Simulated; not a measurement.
**Ni_Ca in CaO (Fm-3m): charge-transition levels and formation energies**

Aim: at which Fermi levels does Ni_Ca in CaO (Fm-3m) change its charge? The model is a cell of 54 host atoms with 1 Ca taken out and 1 Ni put in.

Calculated with an electronic-structure code; place-levels on r2SCAN runs: charge-transition levels and formation energies with image-charge correction and potential alignment at the atomic sites; PAW set soft_1.

## (1) Starting point

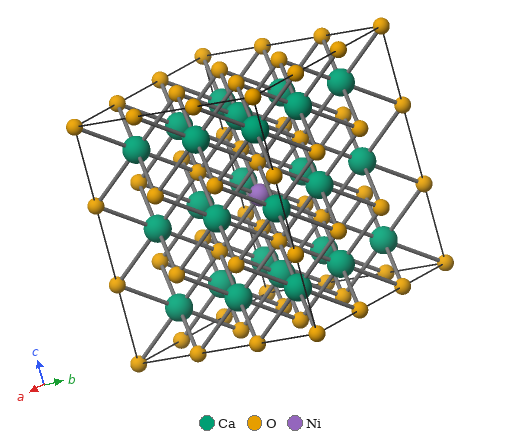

Start, viewed slightly off an axis; calcium teal, oxygen orange, nickel purple. Bonds to atoms that aren't drawn are left out. Some periodic images of atoms are drawn too.

The cell holds 54 atoms: 26 Ca, 27 O and 1 Ni. Cell: a = 10.173 Å, b = 10.173 Å, c = 10.173 Å, α = 60.0°, β = 60.0°, γ = 60.0°. It derives from CaO (space group Fm-3m). Nearest the centre at fractional (0.667, 0.667, 0.333): Ni51 at 0.00 Å, O28 at 2.40 Å, O44 at 2.40 Å, O32 at 2.40 Å, O34 at 2.40 Å, O46 at 2.40 Å, O50 at 2.40 Å, Ca21 at 3.39 Å.

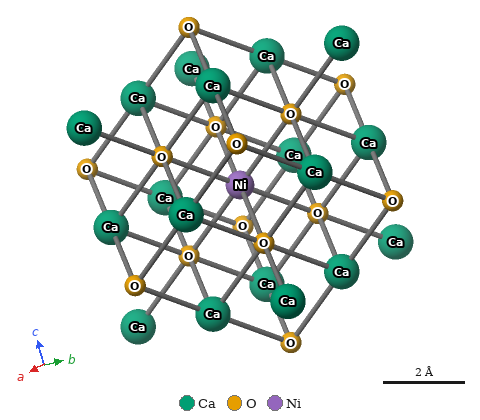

The atoms within 5 Å of the centre.

The host's dielectric constants go in as inputs: 3.85 for the electrons alone, 16.67 with the ions, computed on the host (DFPT, PBEsol, on the r2SCAN cell), and a cell off the functional's own equilibrium shifts the ionic part.

The cell's shortest repeat is 10.2 Å.

## (2) What was run first

A transition level is the Fermi level at which two charge states cost the same, so each charge needs its own total energy, at its own relaxed structure.

Each atom starts 0.05 Å or so off its site in a random direction: a symmetric start keeps its symmetry, and would miss off-centre moves and Jahn–Teller distortions. Forces are taken at one point at (¼, ¼, ¼). The cell holds 1 electron more than the neutral one, with a uniform background that keeps it neutral on the whole. The electron count is odd, so at least one spin is unpaired; this run locks the moment at 1 μB.

The sampling was tested on the host first: at the k-points planned (1x1x1 shifted 0.25 0.25 0.25) its energy lies 0.005 eV an atom from the dense-mesh value, under the bound of 0.02 eV set for this test; that bounds the host's error, not the defect's.

One state's input; the others differ in charge, spin, start and seed, and in occupations where the table says so.

The input, qm1_M1.relax/input.yaml:

```yaml
crystal:
  lattice:
    - [0.0, 7.19307716, 7.19307716]
    - [7.19307716, 0.0, 7.19307716]
    - [7.19307716, 7.19307716, 0.0]
  atoms:
    - { symbol: Ca, position: [0.0, 0.0, 0.0] }
    - { symbol: O, position: [0.16666667, 0.16666667, 0.16666667] }
[... 6 atom lines left out ...]
    - { symbol: Ca, position: [0.0, 0.33333333, 0.33333333] }
[... 3 atom lines left out ...]
    - { symbol: Ca, position: [0.0, 0.66666667, 0.0] }
[... 1 atom line left out ...]
    - { symbol: Ca, position: [0.0, 0.66666667, 0.33333333] }
[... 5 atom lines left out ...]
    - { symbol: Ca, position: [0.33333333, 0.0, 0.33333333] }
[... 4 atom lines left out ...]
    - { symbol: O, position: [0.5, 0.5, 0.16666667] }
[... 1 atom line left out ...]
    - { symbol: O, position: [0.5, 0.5, 0.5] }
[... 3 atom lines left out ...]
    - { symbol: O, position: [0.5, 0.83333333, 0.16666667] }
    - { symbol: Ca, position: [0.33333333, 0.66666667, 0.33333333] }
    - { symbol: O, position: [0.5, 0.83333333, 0.5] }
    - { symbol: Ca, position: [0.33333333, 0.66666667, 0.66666667] }
[... 1 atom line left out ...]
    - { symbol: Ca, position: [0.66666667, 0.0, 0.0] }
[... 1 atom line left out ...]
    - { symbol: Ca, position: [0.66666667, 0.0, 0.33333333] }
[... 4 atom lines left out ...]
    - { symbol: O, position: [0.83333333, 0.5, 0.16666667] }
    - { symbol: Ca, position: [0.66666667, 0.33333333, 0.33333333] }
    - { symbol: O, position: [0.83333333, 0.5, 0.5] }
    - { symbol: Ca, position: [0.66666667, 0.33333333, 0.66666667] }
[... 1 atom line left out ...]
    - { symbol: Ca, position: [0.66666667, 0.66666667, 0.0] }
    - { symbol: O, position: [0.83333333, 0.83333333, 0.16666667] }
    - { symbol: Ni, position: [0.66666667, 0.66666667, 0.33333333], spin: 1.0 }
[... 1 atom line left out ...]
    - { symbol: Ca, position: [0.66666667, 0.66666667, 0.66666667] }
    - { symbol: O, position: [0.83333333, 0.83333333, 0.83333333] }
  host:
    repeats: [3, 3, 3]
    atoms:
      - { symbol: Ca, position: [0.0, 0.0, 0.0] }
      - { symbol: O, position: [0.5, 0.5, 0.5] }
total_charge: -1
basis:
  ecutwfc: 500
  xc_grid: 2
hamiltonian:
  xc: r2scan
  pseudopotentials: { kind: paw, paw: { folder: soft_1 } }
kpoints:
  mp_grid: { grid: [1, 1, 1], shift: [0.25, 0.25, 0.25] }
magnetization:
  spin_polarized: true
  initial_magnetization: 1
  spin_locking: { lock_magnetization: hard }
scf:
  occupations: { method: fixed }
  max_iter: 80
output:
  forces: true
  charged_corrections:
    epsilon: 3.85
    static_epsilon: 16.67
    defect_position: [0.666667, 0.666667, 0.333333]
relax:
  f_tol: 0.02
  max_steps: 80
  random_displacement: { amplitude: 0.05, seed: 5675 }
checkpoint:
  write: "../qm1_M1.relax.run"
  compress: false
  write_wavefunctions: true
  write_every: 100000
```

Run with:

```bash
$ dft run input.yaml --threads 4 --pin off --max-ram 15073MiB --backend cpu --events-out ev --progress --plain --runs-dir out
```

Defect states can disperse in a cell of this size, so the energy is taken again at a 2×2×2 shifted mesh, on the relaxed structure.

The run of this state that the levels use, under r2SCAN:

The input, qm1_M1.point/input.yaml:

```yaml
crystal:
  checkpoint: "../qm1_M1.relax.run"
  host: checkpoint
total_charge: -1
basis:
  ecutwfc: 500
  xc_grid: 2
hamiltonian:
  xc: r2scan
  pseudopotentials: { kind: paw, paw: { folder: soft_1 } }
kpoints:
  mp_grid: { grid: [2, 2, 2], shift: [0.5, 0.5, 0.5] }
magnetization:
  spin_polarized: true
  initial_magnetization: 1
  spin_locking: { lock_magnetization: hard }
scf:
  occupations: { method: fermi_dirac, width: 0.01 }
  max_iter: 80
output:
  forces: true
  eigenvalues: true
  charged_corrections:
    epsilon: 3.85
    static_epsilon: 16.67
    defect_position: [0.666667, 0.666667, 0.333333]
  eigenstates: { localisation: true }
  populations: true
  efg: {}
checkpoint:
  read: "../qm1_M1.relax.run"
  write: "../qm1_M1.point.run"
  compress: false
  write_wavefunctions: false
  write_every: 100000
```

Relaxations under r2SCAN at one point at (¼, ¼, ¼); times on 4 threads of Arm Neoverse V1, shared host:

```
charge  moment (μB)  occupations        outcome  steps  largest displacement against the far atoms (Å)     time
    −1            1        fixed      converged     27                                            0.60   21 min
     0            0        fixed  not converged      -                                               -     95 s
     0            0  fermi-dirac      converged     14                                            0.31  6.7 min
     0            2        fixed      converged      5                                            0.09  4.2 min
    +1            1        fixed      converged     10                                            0.37  8.6 min
    +1            3        fixed      converged     10                                            0.32   11 min
```

Single points under r2SCAN at a 2×2×2 shifted mesh; times on 4 threads of Arm Neoverse V1, shared host:

```
charge  moment (μB)  occupations    outcome     time
    −1            1  fermi-dirac  converged  5.2 min
     0            0  fermi-dirac  converged  2.1 min
     0            2  fermi-dirac  converged  4.4 min
    +1            1  fermi-dirac  converged  5.7 min
    +1            3  fermi-dirac  converged  5.1 min
```

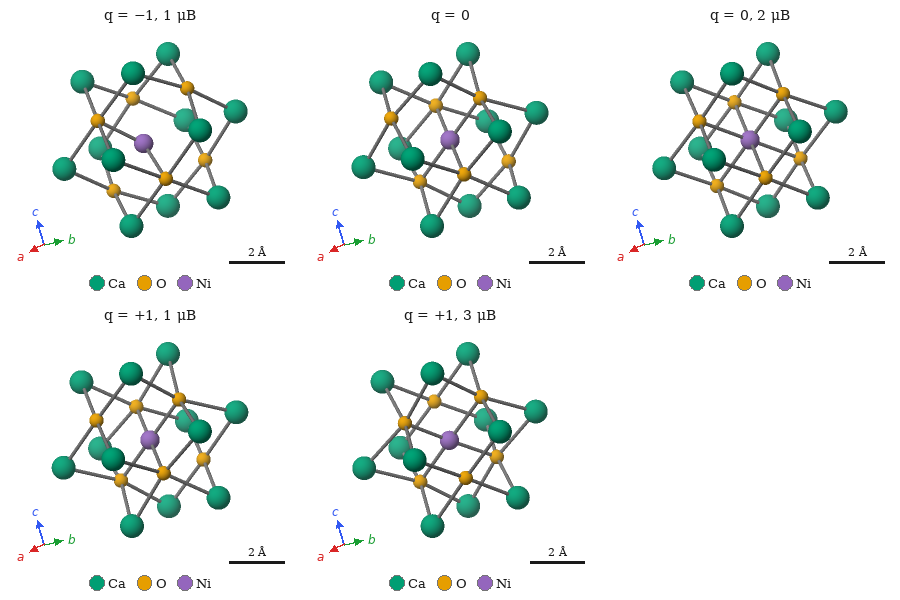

The structures near the centre after relaxation with r2SCAN, by charge.

Distances (Å) from Ni51 to the nearest atoms after relaxation with r2SCAN:

```
charge  moment (μB)      1.      2.      3.      4.       5.      6.
    −1            1  O 2.01  O 2.01  O 2.62  O 2.65  Ca 2.84  O 2.95
     0            0  O 2.09  O 2.09  O 2.09  O 2.09   O 2.67  O 2.67
     0            2  O 2.30  O 2.30  O 2.31  O 2.31   O 2.31  O 2.31
    +1            1  O 2.03  O 2.03  O 2.03  O 2.03   O 2.44  O 2.45
    +1            3  O 2.06  O 2.08  O 2.16  O 2.19   O 2.33  O 2.36
```

## (3) place-levels, r2SCAN

A charged cell interacts with its images and the background, and its potential has another zero than the host's. place-levels removes the first by a point-charge model, screened by the static dielectric constant since the ions have relaxed around the charge, and the second by comparing potentials at atoms far from the defect.

The host is a run of the defect-free crystal in the same cutoffs, grids and k-points, so that basis and sampling errors cancel in part in the differences. The host is run in a cell of 2 atoms on a matching mesh. Its band edges are searched through the zone by a band path, so the gap is smaller than, or equal to, that on the mesh. Chemical potentials are energies per atom of Ca (fcc) and Ni (fcc), run with the same functional and cutoff.

The input, levels.point.yaml:

```yaml
host:
  run: host.point.run
states: [qm1_M1.point.run, q0.point.run, q0_M2.point.run, qp1_M1.point.run, qp1_M3.point.run]
geometry_from:
  qm1_M1.point.run: qm1_M1.relax.run
  q0.point.run: q0.relax_smeared.run
  q0_M2.point.run: q0_M2.relax.run
  qp1_M1.point.run: qp1_M1.relax.run
  qp1_M3.point.run: qp1_M3.relax.run
chemical_potentials:
  Ca:
    energy: -1821.671293
    dataset: <sha256 of the dataset>
  Ni:
    energy: -5845.291662
    dataset: "<sha256 of the dataset>"
epsilon: 3.85
static_epsilon: 16.67
vertical:
  - { from: qm1_M1.point.run, to: qm1_M1.point_neutral.run }
  - { from: qp1_M1.point.run, to: qp1_M1.point_neutral.run }
  - { from: qp1_M3.point.run, to: qp1_M3.point_neutral.run }
```

Run with:

```bash
$ dft place-levels levels.point.yaml -- --threads 4 --pin off --max-ram 15073MiB
```

Numbers of over 12 decimals in the logs are rounded to 6 here.

The program printed:

```text
[... repeated set-up lines and file paths are left out, and long positions are rounded to six places ...]
(+1/0) 0.311 eV above the valence edge, 3.886 eV under the conduction edge
(0/-1) 3.316 eV above the valence edge, 0.882 eV under the conduction edge
formation energy of charge +1: +4.661 eV with the Fermi level at the valence edge
formation energy of charge 0: +4.972 eV with the Fermi level at the valence edge
formation energy of charge -1: +8.287 eV with the Fermi level at the valence edge
vertical -1 to 0: no energy, since no alignment is typed
  the change from vertical[0].from (qm1_M1.point.run) to vertical[0].to (qm1_M1.point_neutral.run): by its potential at epsilon 3.85 it stands at 0.746 0.666 0.333, with an rms radius of about 2.3 Å (1.3 1.4 1.4 Å across the planes of the cell's vectors); [...]
vertical +1 to 0: no energy, since no alignment is typed
  the change from vertical[1].from (qp1_M1.point.run) to vertical[1].to (qp1_M1.point_neutral.run): by its potential at epsilon 3.85 it stands at 0.667 0.666 0.334, with an rms radius of about 2.0 Å (1.1 1.1 1.1 Å across the planes of the cell's vectors); [...]
vertical +1 to 0: no energy, since no alignment is typed
  the change from vertical[2].from (qp1_M3.point.run) to vertical[2].to (qp1_M3.point_neutral.run): by its potential at epsilon 3.85 it stands at 0.680 0.655 0.332, with an rms radius of about 1.8 Å (1.0 1.0 1.0 Å across the planes of the cell's vectors); [...]
  edges by r2scan, gap 4.197 eV; the host is sampled to repeats of 20.35 Å
  the defect's cells are sampled to repeats of 20.35 Å, like sampling
  charge +1: -68666.9276 eV with its correction of +0.092 eV, at epsilon 16.67, aligned at sites: -0.0461 eV, mean over 21 atomic sites at or beyond 5.09 Å from the defect at [0.6667, 0.6667, 0.3333], with -0.000000 for the charge's moments and without [...]
  charge 0: +0.000 eV for its dipole among its images, +0.000 omitted
  charge -1: -68648.4270 eV with its correction of +0.193 eV, at epsilon 16.67, aligned at sites: -0.0558 eV, mean over 21 atomic sites at or beyond 5.09 Å from the defect at [0.6667, 0.6667, 0.3333], with +0.000000 for the charge's moments and without [...]
  charge +1: states[4] (qp1_M3.point.run) stands 0.267 eV higher, with a moment of 3.00 μB against 1.00
  charge 0: states[1] (q0.point.run) stands 1.650 eV higher, with a moment of 0.00 μB against 2.00
  of states[3] (qp1_M1.point.run): its alignment with the host at atomic sites is doubtful: the cell is too small to show whether the defect's potential has decayed: take a larger one; stability_check_not_made
  of states[2] (q0_M2.point.run): its alignment with the host at atomic sites is doubtful: the cell is too small to show whether the defect's potential has decayed: take a larger one; stability_check_not_made
  of states[0] (qm1_M1.point.run): its alignment with the host at atomic sites is doubtful: the cell is too small to show whether the defect's potential has decayed: take a larger one; stability_check_not_made
  of states[4] (qp1_M3.point.run): its alignment with the host at atomic sites is doubtful: the cell is too small to show whether the defect's potential has decayed: take a larger one; stability_check_not_made
  of states[1] (q0.point.run): its alignment with the host at atomic sites is doubtful: the cell is too small to show whether the defect's potential has decayed: take a larger one
  of vertical[0].from (qm1_M1.point.run): stability_check_not_made
  vertical[0].to (qm1_M1.point_neutral.run): levels filled in part (TS 0.020 eV): its energy is of no whole electron's
  of vertical[1].from (qp1_M1.point.run): stability_check_not_made
  vertical[1].to (qp1_M1.point_neutral.run): levels filled in part (TS 0.003 eV): its energy is of no whole electron's
  of vertical[2].from (qp1_M3.point.run): stability_check_not_made
  vertical[2].to (qp1_M3.point_neutral.run): levels filled in part (TS 0.020 eV): its energy is of no whole electron's
```

The job ended after 0.59 s (4 threads of Arm Neoverse V1, shared host).

Levels between the charges placed, in eV above the valence top:

```
        gap (eV)  (+1/0)  (0/−1)
r2SCAN      4.20    0.31    3.32
```

Corrections by state:

```
charge  moment (μB)  image terms and alignment (eV)  band filling (eV)  ε used  over the lowest of its charge, as the program ranks them, band filling apart (eV)
    +1          1.0                           0.092                  -   16.67                                                                              0.000
     0          2.0                           0.000                  -       -                                                                              0.000
    −1          1.0                           0.193                  -   16.67                                                                              0.000
    +1          3.0                           0.100                  -   16.67                                                                              0.267
     0          0.0                           0.000                  -       -                                                                              1.650
```

The charged structures listed were also run neutral, and place-levels reads from each pair, by the potential or the spins, how wide the charge is by which they differ; that can be the carrier of either run.

```
charge  rms radius (Å)  spread where it is widest against the cell (Å)  wide from (Å)  reading
    +1             2.0                                            1.15           1.44   narrow
    −1             2.3                                            1.37           1.44   narrow
```

The neutral runs of these pairs need not share the spin of the lowest neutral state, and very wide values only mean spread over the cell.

From the program's caveats on the states, each cut to its opening words:

- charge +1 (1 μB), 0 (2 μB), −1 (1 μB), +1 (3 μB), 0: its alignment with the host at atomic sites is doubtful: the cell is too small to show whether the defect's potential has decayed: take a larger one
- charge +1 (1 μB), 0 (2 μB), −1 (1 μB), +1 (3 μB): flagged: stability check not made

The host's formation energy from the elements is -3.216 eV per atom; it sets how far the chemical potentials can move.

Limit set by the element alone; other compounds of these elements are not counted. Chemical potentials from the elements' reference states: Ca 0.00 eV, O -6.43 eV, Ni 0.00 eV. Formation energy by charge state (Ca-rich; gap 4.20 eV):

```
charge  at valence top (eV)  at conduction bottom (eV)  correction included (eV)
    +1                 4.66                       8.86                      0.09
     0                 4.97                       4.97                      0.00
    −1                 8.29                       4.09                      0.19
```

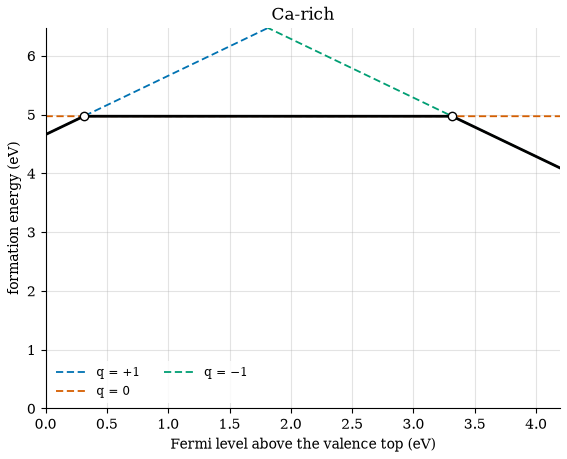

Formation energy against Fermi level; the thick line follows the lowest charge state and circles mark the transition levels.

Limit set by the element alone; other compounds of these elements are not counted. Chemical potentials from the elements' reference states: O 0.00 eV, Ca -6.43 eV, Ni 0.00 eV. Formation energy by charge state (O-rich; gap 4.20 eV):

```
charge  at valence top (eV)  at conduction bottom (eV)  correction included (eV)
    +1                -1.77                       2.43                      0.09
     0                -1.46                      -1.46                      0.00
    −1                 1.85                      -2.34                      0.19
```

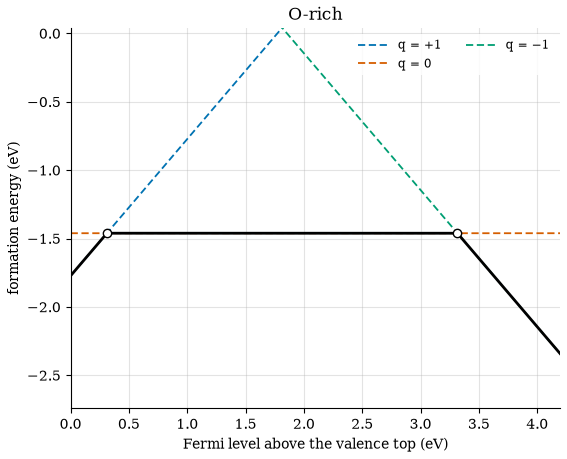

Formation energy against Fermi level; the thick line follows the lowest charge state and circles mark the transition levels.

## (4) Summary of results

| Quantity | Value |
| --- | --- |
| gap of the host | 4.20 eV (r2SCAN) |
| level (plus 1/0) | 0.31 eV above the valence top |
| level (0/minus 1) | 3.32 eV above the valence top |
| lowest of the charges placed, just above the valence top (0.02 eV) | +1 |
| lowest of the charges placed, just below the conduction bottom (0.02 eV) | −1 |
| lowest formation energy at mid-gap of the charges run, Ca-rich | 4.97 eV |
| lowest formation energy at mid-gap of the charges run, O-rich | -1.46 eV |

In words: Of the charges placed (−1, 0 and +1), the lowest changes at 0.31 eV (+1/0) and 3.32 eV (0/−1) above the valence top, in a gap of 4.20 eV. Charges above +1 and below −1 were not placed, so these runs say nothing of levels that involve them. States placed: +1 at 1 μB and 3 μB; 0 at 2 μB and 0 μB; −1 at 1 μB. Other spin states or structures, where not listed, weren't placed. Ni is taken at its element; compounds, which aren't counted here, bound the chemical potentials and would shift these formation energies. The lowest formation energy (O-rich) is negative across the gap, so the defect would form by itself: these chemical potentials lie beyond what competing compounds allow, or the host is unstable against it. The program doubts the alignment of potentials for at least one state, a sign that the cell is small. What this leaves open: r2SCAN makes the gap too small and tends to spread out bound carriers; where a gas molecule sets a chemical potential or the host's formation energy, its binding is uncorrected.

[Logs are printed without paths, hosts, clocks, repeated set-up lines and the standing remarks that a program may print on its own settings, such as how far it seeks lower states.]

[Hosts, paths, dates, database ids (printed as entryN), source tags and the programs' standing remarks are cut or masked in the printed files.]

[Where a table of states has a column of steps, it counts the stored structures, which are thinned; the runs took as many ionic steps or more.]

[A defect's name tells the site on which it was built; relaxed atoms can leave that site.]

[For some hosts the program warned that the k-mesh of the response run may be too coarse for force constants and the static dielectric constant; such warnings are not shown here.]
